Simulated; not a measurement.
# CH3 (doublet): correlated methods under varied settings

Aim: run CH3 (doublet) at one geometry under a spread of methods and options, and see what each costs and gives.

Method: the settings change from run to run; program: unnamed code, Gaussian basis.

21 further runs of the same task are left out: 8 that didn't finish, 13 set aside as unsound or not needed. Runs told in other sessions of the task aren't counted.

## 1. The system

The geometry is a PBE0/def2-TZVP stationary point (not a proven minimum).

4 atoms, charge 0, spin multiplicity 2.

Atoms are counted from 1 here; the program's logs count them from 0.

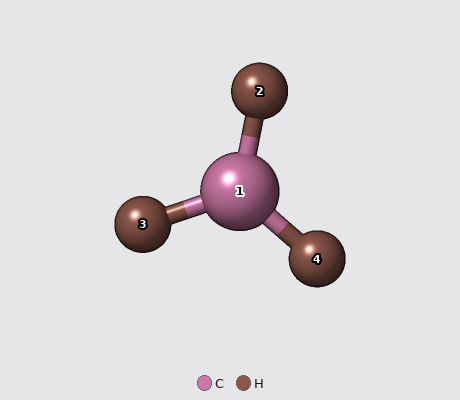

The geometry (carbon pink, hydrogen brown); atoms are numbered from 1 in the order of the file.

As a file:

```xyz
4
CH3
C     0.0000    0.0000    0.0000
H     1.0799    0.0140   -0.0003
H    -0.5521    0.9282   -0.0027
H    -0.5278   -0.9423    0.0031
```

## 2. CCSD on ROHF/def2-mTZVP

in.yaml reads:

```yaml
crystal:
  periodic: [false, false, false]
  atoms:
    - {symbol: C, position_ang: [0.000000, 0.000000, 0.000000]}
    - {symbol: H, position_ang: [1.079931, 0.014026, -0.000321]}
    - {symbol: H, position_ang: [-0.552113, 0.928231, -0.002734]}
    - {symbol: H, position_ang: [-0.527818, -0.942256, 0.003055]}
basis:
  gaussian: {orbitals: def2-mTZVP}
magnetization: {spin_polarized: false, initial_magnetization: 1}
correlation: {method: ccsd, electrons: all, diis_vectors: 1}
```

Started as:

```
$ dft run in.yaml --threads 1 --pin off --events-out ev --progress --plain --max-ram 2393MiB
```

Standard output:

```text
Functional definition: HF
  name "HF"
  cite "Fock, Z. Phys. 61, 126 (1930) doi:10.1007/BF01340294"
  parent pbe
  exchange = exact_x
  correlation = 0
284 factors; integrals over basis functions are off by at most 1.3e-3 eV
mean field evaluation 1: about -1076.0552 eV, gradient 1.5e1 eV
mean field evaluation 2: about -1076.0557 eV, gradient 1.5e1 eV
mean field evaluation 4: about -1076.6408 eV, gradient 1.3e0 eV
mean field evaluation 8: about -1076.6462 eV, gradient 1.3e-4 eV
mean field evaluation 16: about -1076.6462 eV, gradient 2.5e-6 eV
mean field -1076.64622658 eV, -39.5660190498 hartree, gradient 2.5e-6 eV, S^2 0.750000; 0 other end points of the search recorded, 0 dependent functions left out
reference -1076.64622658 eV, -39.5660190498 hartree; 5, 4 occupied and 23, 24 virtual orbitals, 284 factors
second order -3.63222525 eV of doubles, -0.06623162 eV of singles
cycle   1  -4.10833659 eV  change   -4.1e-1 eV  update   4.2e-2
cycle   2  -4.25330543 eV  change   -1.4e-1 eV  update   1.4e-2
cycle   3  -4.26822183 eV  change   -1.5e-2 eV  update   4.5e-3
cycle   4  -4.27054370 eV  change   -2.3e-3 eV  update   1.9e-3
cycle   5  -4.26956620 eV  change    9.8e-4 eV  update   7.6e-4
cycle   6  -4.26898732 eV  change    5.8e-4 eV  update   2.7e-4
cycle   7  -4.26870944 eV  change    2.8e-4 eV  update   1.1e-4
cycle   8  -4.26862303 eV  change    8.6e-5 eV  update   5.1e-5
cycle   9  -4.26859071 eV  change    3.2e-5 eV  update   2.6e-5
cycle  10  -4.26858059 eV  change    1.0e-5 eV  update   1.4e-5
cycle  11  -4.26857689 eV  change    3.7e-6 eV  update   7.1e-6
Total energy: -1080.91480347 eV, -39.7228863572 hartree
```

Run time: 0.45 s. Hardware: 1 thread of Arm Neoverse N1, shared host.

From the report: correlation -4.2686 eV; T1 0.014; largest double amplitude 0.04.

## 3. HF (UHF)/STO-3G

Changes to in.yaml since step 2:

```diff
@@ -8,4 +8,5 @@
 basis:
-  gaussian: {orbitals: def2-mTZVP}
-magnetization: {spin_polarized: false, initial_magnetization: 1}
-correlation: {method: ccsd, electrons: all, diis_vectors: 1}
+  gaussian: {orbitals: STO-3G}
+magnetization: {spin_polarized: true, initial_magnetization: 1}
+hamiltonian: {xc: hf, pseudopotentials: {relativity: scalar}}
+output: {forces: true, orbitals: {seedname: orbitals}}
```

Same command.

Standard output, cut to the lines that bear on the results:

```text
Functional definition: HF
  name "HF"
  cite "Fock, Z. Phys. 61, 126 (1930) doi:10.1007/BF01340294"
  parent pbe
[...]
100 factors; integrals over basis functions are off by at most 6.4e-6 eV
[...]
mean field -1063.62645204 eV, -39.0875511606 hartree, gradient 2.4e-5 eV, S^2 0.765299; 0 other end points of the search recorded, 0 dependent functions left out
[...]
reference -1063.62645204 eV, -39.0875511606 hartree; 5, 4 occupied and 3, 4 virtual orbitals, 100 factors
Total energy: -1063.62645204 eV, -39.0875511606 hartree
Relativity: scalar
Atom 0 at     0.000000     0.000000     0.000000 Å, force    -0.000009    -0.000000     0.000000 eV/Å
Atom 1 at     1.079931     0.014026    -0.000321 Å, force    -0.089578    -0.001163     0.000027 eV/Å
Atom 2 at    -0.552113     0.928231    -0.002734 Å, force     0.045801    -0.077006     0.000227 eV/Å
Atom 3 at    -0.527818    -0.942256     0.003055 Å, force     0.043786     0.078169    -0.000253 eV/Å
Dipole moment:    -0.000000    -0.000000     0.000000 e Å
```

Run time: 0.09 s. Hardware: 1 thread of Arm Neoverse N1, shared host.

From the report: ⟨S²⟩ of the determinant 0.765 (pure doublet: 0.75).

## 4. CCSD on UHF/def2-mTZVP

Changes to in.yaml since step 3:

```diff
@@ -8,5 +8,6 @@
 basis:
-  gaussian: {orbitals: STO-3G}
+  gaussian: {orbitals: def2-mTZVP}
 magnetization: {spin_polarized: true, initial_magnetization: 1}
-hamiltonian: {xc: hf, pseudopotentials: {relativity: scalar}}
-output: {forces: true, orbitals: {seedname: orbitals}}
+correlation: {method: ccsd, electrons: outside_noble_gas}
+scf: {lower_state_search: light}
+output: {forces: true}
```

Same command.

Standard output, cut to the lines that bear on the results:

```text
Functional definition: HF
  name "HF"
  cite "Fock, Z. Phys. 61, 126 (1930) doi:10.1007/BF01340294"
  parent pbe
[...]
284 factors; integrals over basis functions are off by at most 1.3e-3 eV
[...]
mean field -1076.76130673 eV, -39.5702481674 hartree, gradient 2.7e-6 eV, S^2 0.761945; 0 other end points of the search recorded, 0 dependent functions left out
1 core orbitals not correlated: weight in the atoms' cores, before any rotation towards them, 1.000 or more for the frozen orbitals, at most 0.000 for the correlated occupied ones
reference -1076.76130673 eV, -39.5702481674 hartree; 4, 3 occupied and 23, 24 virtual orbitals, 284 factors
second order -3.13540684 eV of doubles, -0.00000000 eV of singles
cycle   1  -3.51765067 eV  change   -3.8e-1 eV  update   4.2e-2
[...]
cycle   9  -3.68193371 eV  change   -7.1e-8 eV  update   2.5e-6
[...]
Total energy: -1080.44324044 eV, -39.7055567355 hartree
Atom 0 at     0.000000     0.000000     0.000000 Å, force    -0.000006    -0.000000     0.000000 eV/Å
Atom 1 at     1.079931     0.014026    -0.000321 Å, force    -0.009409    -0.000122     0.000003 eV/Å
Atom 2 at    -0.552113     0.928231    -0.002734 Å, force     0.004814    -0.008095     0.000024 eV/Å
Atom 3 at    -0.527818    -0.942256     0.003055 Å, force     0.004602     0.008218    -0.000027 eV/Å
Dipole moment:     0.000000     0.000000    -0.000000 e Å
```

Run time: 0.9 s. Hardware: 1 thread of Arm Neoverse N1, shared host.

From the report: ⟨S²⟩ of the determinant 0.762 (pure doublet: 0.75); correlation -3.6819 eV; T1 0.009; largest double amplitude 0.04.

## 5. NEVPT4(SD)(1,8)/6-31G*

in.yaml reads:

```yaml
crystal:
  periodic: [false, false, false]
  atoms:
    - {symbol: C, position_ang: [0.000000, 0.000000, 0.000000]}
    - {symbol: H, position_ang: [1.079931, 0.014026, -0.000321]}
    - {symbol: H, position_ang: [-0.552113, 0.928231, -0.002734]}
    - {symbol: H, position_ang: [-0.527818, -0.942256, 0.003055]}
basis:
  gaussian: {orbitals: "6-31G*"}
magnetization: {spin_polarized: false, initial_magnetization: 1}
correlation: {method: fic_nevpt4_sd, electrons: all, active_space: {window: {electrons: 1, orbitals: 8}}}
```

Launched as before.

Standard output:

```text
Functional definition: HF
  name "HF"
  cite "Fock, Z. Phys. 61, 126 (1930) doi:10.1007/BF01340294"
  parent pbe
  exchange = exact_x
  correlation = 0
241 factors; integrals over basis functions are off by at most 8.3e-4 eV
mean field evaluation 1: about -1075.9199 eV, gradient 1.2e1 eV
mean field evaluation 2: about -1075.9197 eV, gradient 1.2e1 eV
mean field evaluation 4: about -1076.3316 eV, gradient 9.9e-1 eV
mean field evaluation 8: about -1076.3341 eV, gradient 8.8e-7 eV
mean field -1076.33412708 eV, -39.5545496046 hartree, gradient 1.8e-6 eV, S^2 0.750000; 0 other end points of the search recorded, 0 dependent functions left out
reference -1076.33412708 eV, -39.5545496046 hartree; 5, 4 occupied and 16, 17 virtual orbitals, 241 factors
state -1076.33412708 eV, -39.5545496046 hartree
state -1076.33412708 eV, -39.5545496046 hartree; corrected -1080.10369271 eV, -39.6930785866 hartree
WARN: 7 active orbitals are nearly empty or full. The corrections depend on them more than the energy does, and are more stable in an active space without them
Total energy: -1080.10369271 eV, -39.6930785866 hartree
```

Run time: 1.5 s. Hardware: 1 thread of Arm Neoverse N1, shared host.

From the report: 2 determinants; active occupations 1.00, 0.00, 0.00, 0.00, 0.00, 0.00, 0.00, 0.00. The report marks this result as in doubt.

## 6. NEVPT4(SD)(3,2)/STO-3G

Changes to in.yaml since step 5:

```diff
@@ -8,4 +8,5 @@
 basis:
-  gaussian: {orbitals: "6-31G*"}
+  gaussian: {orbitals: STO-3G}
 magnetization: {spin_polarized: false, initial_magnetization: 1}
-correlation: {method: fic_nevpt4_sd, electrons: all, active_space: {window: {electrons: 1, orbitals: 8}}}
+correlation: {method: fic_nevpt4_sd, electrons: valence, active_space: {window: {electrons: 3, orbitals: 2}}}
+accuracy: high
```

Same command.

Standard output:

```text
Functional definition: HF
  name "HF"
  cite "Fock, Z. Phys. 61, 126 (1930) doi:10.1007/BF01340294"
  parent pbe
  exchange = exact_x
  correlation = 0
108 factors; integrals over basis functions are off by at most 7.4e-9 eV
mean field evaluation 1: about -1063.0584 eV, gradient 5.8e0 eV
mean field evaluation 2: about -1063.0714 eV, gradient 5.8e0 eV
mean field evaluation 4: about -1063.2066 eV, gradient 7.8e-2 eV
mean field evaluation 8: about -1063.2065 eV, gradient 4.6e-6 eV
mean field -1063.20645925 eV, -39.0721167102 hartree, gradient 4.7e-9 eV, S^2 0.750000; 0 other end points of the search recorded, 0 dependent functions left out
reference -1063.20645925 eV, -39.0721167102 hartree; 5, 4 occupied and 3, 4 virtual orbitals, 108 factors
state -1063.20645925 eV, -39.0721167102 hartree
state -1063.20645925 eV, -39.0721167102 hartree; corrected -1064.82157761 eV, -39.1314712151 hartree
WARN: 1 active orbitals are nearly empty or full. The corrections depend on them more than the energy does, and are more stable in an active space without them
Total energy: -1064.82157761 eV, -39.1314712151 hartree
```

It took 0.27 s on 1 thread of Arm Neoverse N1, shared host.

From the report: 1 determinant; active occupations 2.00, 1.00. The report marks this result as in doubt.

## 7. CCSD(T) on UHF/aug-cc-pVDZ

in.yaml reads:

```yaml
crystal:
  periodic: [false, false, false]
  atoms:
    - {symbol: C, position_ang: [0.000000, 0.000000, 0.000000]}
    - {symbol: H, position_ang: [1.079931, 0.014026, -0.000321]}
    - {symbol: H, position_ang: [-0.552113, 0.928231, -0.002734]}
    - {symbol: H, position_ang: [-0.527818, -0.942256, 0.003055]}
basis:
  gaussian: {orbitals: aug-cc-pVDZ, fitting: {mean_field: def2-universal-jkfit}}
magnetization: {spin_polarized: true, initial_magnetization: 1}
correlation: {method: ccsd_t, electrons: valence, diis_vectors: 12}
```

Same command.

Standard output, cut to the lines that bear on the results:

```text
Functional definition: HF
  name "HF"
  cite "Fock, Z. Phys. 61, 126 (1930) doi:10.1007/BF01340294"
  parent pbe
[...]
129 factors; integrals over basis functions are off by at most 2.6e-1 eV
[...]
mean field -1076.64059513 eV, -39.5658120979 hartree, gradient 7.6e-7 eV, S^2 0.761265; 0 other end points of the search recorded, 0 dependent functions left out
1 core orbitals not correlated: weight in the atoms' cores, before any rotation towards them, 1.000 or more for the frozen orbitals, at most 0.000 for the correlated occupied ones
reference -1076.64059513 eV, -39.5658120979 hartree; 4, 3 occupied and 45, 46 virtual orbitals, 129 factors
second order -3.59602877 eV of doubles, -0.00000000 eV of singles
cycle   1  -4.06749946 eV  change   -4.7e-1 eV  update   4.1e-2
[...]
cycle   9  -4.22483023 eV  change   -5.0e-7 eV  update   3.8e-6
perturbative correction -0.08949606 eV, -0.0032889197 hartree
Total energy: -1080.95492143 eV, -39.7243606648 hartree
```

It took 1.1 s on 1 thread of Arm Neoverse N1, shared host.

From the report: ⟨S²⟩ of the determinant 0.761 (pure doublet: 0.75); correlation -4.3143 eV; T1 0.009; largest double amplitude 0.03.

## 8. CASSCF(7,4)/def2-mTZVP

in.yaml reads:

```yaml
crystal:
  periodic: [false, false, false]
  atoms:
    - {symbol: C, position_ang: [0.000000, 0.000000, 0.000000]}
    - {symbol: H, position_ang: [1.079931, 0.014026, -0.000321]}
    - {symbol: H, position_ang: [-0.552113, 0.928231, -0.002734]}
    - {symbol: H, position_ang: [-0.527818, -0.942256, 0.003055]}
basis:
  gaussian: {orbitals: def2-mTZVP}
magnetization: {spin_polarized: false, initial_magnetization: 1}
correlation: {active_space: {window: {electrons: 7, orbitals: 4}}}
accuracy: high
output: {forces: true}
```

The command is unchanged.

Standard output, cut to the lines that bear on the results:

```text
Functional definition: HF
  name "HF"
  cite "Fock, Z. Phys. 61, 126 (1930) doi:10.1007/BF01340294"
  parent pbe
[...]
537 factors; integrals over basis functions are off by at most 6.3e-9 eV
[...]
mean field -1076.64622058 eV, -39.5660188294 hartree, gradient 7.7e-9 eV, S^2 0.750000; 0 other end points of the search recorded, 0 dependent functions left out
reference -1076.64622058 eV, -39.5660188294 hartree; 5, 4 occupied and 23, 24 virtual orbitals, 537 factors
state -1076.64622058 eV, -39.5660188294 hartree
[...]
Total energy: -1076.64622058 eV, -39.5660188294 hartree
Atom 0 at     0.000000     0.000000     0.000000 Å, force    -0.000006    -0.000000     0.000000 eV/Å
Atom 1 at     1.079931     0.014026    -0.000321 Å, force    -0.394351    -0.005122     0.000117 eV/Å
Atom 2 at    -0.552113     0.928231    -0.002734 Å, force     0.201615    -0.338964     0.000998 eV/Å
Atom 3 at    -0.527818    -0.942256     0.003055 Å, force     0.192743     0.344086    -0.001116 eV/Å
Dipole moment:     0.000000     0.000000    -0.000000 e Å
```

It took 0.54 s on 1 thread of Arm Neoverse N1, shared host.

From the report: 4 determinants; active occupations 2.00, 2.00, 2.00, 1.00. With so small a space the active step adds no correlation: the energy is the mean field's.

## 9. CCSD(T)/aug-cc-pVDZ

Changes to in.yaml since step 8:

```diff
@@ -8,6 +8,7 @@
 basis:
-  gaussian: {orbitals: def2-mTZVP}
+  gaussian: {orbitals: aug-cc-pVDZ, point_charges: [{charge: 1.00, position_ang: [5.276, -0.959, 0.591]}]}
 magnetization: {spin_polarized: false, initial_magnetization: 1}
-correlation: {active_space: {window: {electrons: 7, orbitals: 4}}}
-accuracy: high
+hamiltonian: {xc: {name: PBE0}}
+correlation: {method: ccsd_t, electrons: outside_noble_gas, diis_vectors: 12}
+scf: {lower_state_search: full}
 output: {forces: true}
```

Launched as before.

Standard output, cut to the lines that bear on the results:

```text
Functional definition: PBE0
  name "PBE0"
  cite "Adamo & Barone, J. Chem. Phys. 110, 6158 (1999) doi:10.1063/1.478522"
  cite "Perdew, Burke & Ernzerhof, Phys. Rev. Lett. 77, 3865 (1996) doi:10.1103/PhysRevLett.77.3865"
  parent pbe
[...]
489 factors; integrals over basis functions are off by at most 1.0e-3 eV
[...]
mean field -1082.60407214 eV, -39.7849658357 hartree, gradient 2.5e-6 eV, S^2 0.750000; 3 other end points of the search recorded, 0 dependent functions left out
[...]
1 core orbitals not correlated: weight in the atoms' cores, before any rotation towards them, 1.000 or more for the frozen orbitals, at most 0.000 for the correlated occupied ones
reference -1076.44897030 eV, -39.5587700151 hartree; 4, 3 occupied and 45, 46 virtual orbitals, 489 factors
second order -3.70549644 eV of doubles, -0.12003625 eV of singles
cycle   1  -4.25890894 eV  change   -4.3e-1 eV  update   3.8e-2
[...]
cycle  10  -4.39748558 eV  change   -6.5e-7 eV  update   1.8e-6
perturbative correction -0.09455955 eV, -0.0034749994 hartree
[...]
Total energy: -1080.94101543 eV, -39.7238496289 hartree
Atom 0 at     0.000000     0.000000     0.000000 Å, force    -0.090256    -0.024615     0.023308 eV/Å
Atom 1 at     1.079931     0.014026    -0.000321 Å, force     0.517885     0.033422    -0.017361 eV/Å
Atom 2 at    -0.552113     0.928231    -0.002734 Å, force    -0.205142     0.423715    -0.004389 eV/Å
Atom 3 at    -0.527818    -0.942256     0.003055 Å, force    -0.217300    -0.431855    -0.003656 eV/Å
Dipole moment:    -0.083933     0.012998    -0.008969 e Å
```

Wall time 8 s (1 thread of Arm Neoverse N1, shared host).

From the report: correlation -4.4920 eV; T1 0.015; largest double amplitude 0.02. The orbitals are Kohn-Sham ones, so correlation energy and T1 don't compare with those on Hartree-Fock orbitals.

## 10. The runs in one table

 † marks a result that the program doubts.

| level | correlated | functions | energy (eV) | time |
| --- | --- | --- | --- | --- |
| CCSD on ROHF/def2-mTZVP | all | 28 | -1080.9148 | 0.45 s |
| HF (UHF)/STO-3G (relativity set) |  | 8 | -1063.6265 | 0.09 s |
| CCSD on UHF/def2-mTZVP | outside noble gas | 28 | -1080.4432 | 0.9 s |
| NEVPT4(SD)(1,8)/6-31G* † | all | 21 | -1080.1037 | 1.5 s |
| NEVPT4(SD)(3,2)/STO-3G † | valence | 8 | -1064.8216 | 0.27 s |
| CCSD(T) on UHF/aug-cc-pVDZ | valence | 50 | -1080.9549 | 1.1 s |
| CASSCF(7,4)/def2-mTZVP |  | 28 | -1076.6462 | 0.54 s |
| CCSD(T)/aug-cc-pVDZ (beside a point charge, on PBE0 orbitals) | outside noble gas | 50 | -1080.9410 | 8 s |

## 11. Results

| quantity | value |
| --- | --- |
| runs | 8 |
| quickest | HF (UHF)/STO-3G (relativity set), 0.09 s |
| slowest | CCSD(T)/aug-cc-pVDZ (beside a point charge, on PBE0 orbitals), 8 s |

What this shows: Total energies in different bases, with other cores or another treatment of relativity can't be set against each other. CCSD(T)/aug-cc-pVDZ (beside a point charge, on PBE0 orbitals) took 89 times as long as HF (UHF)/STO-3G (relativity set); the jobs differ in more than the method.
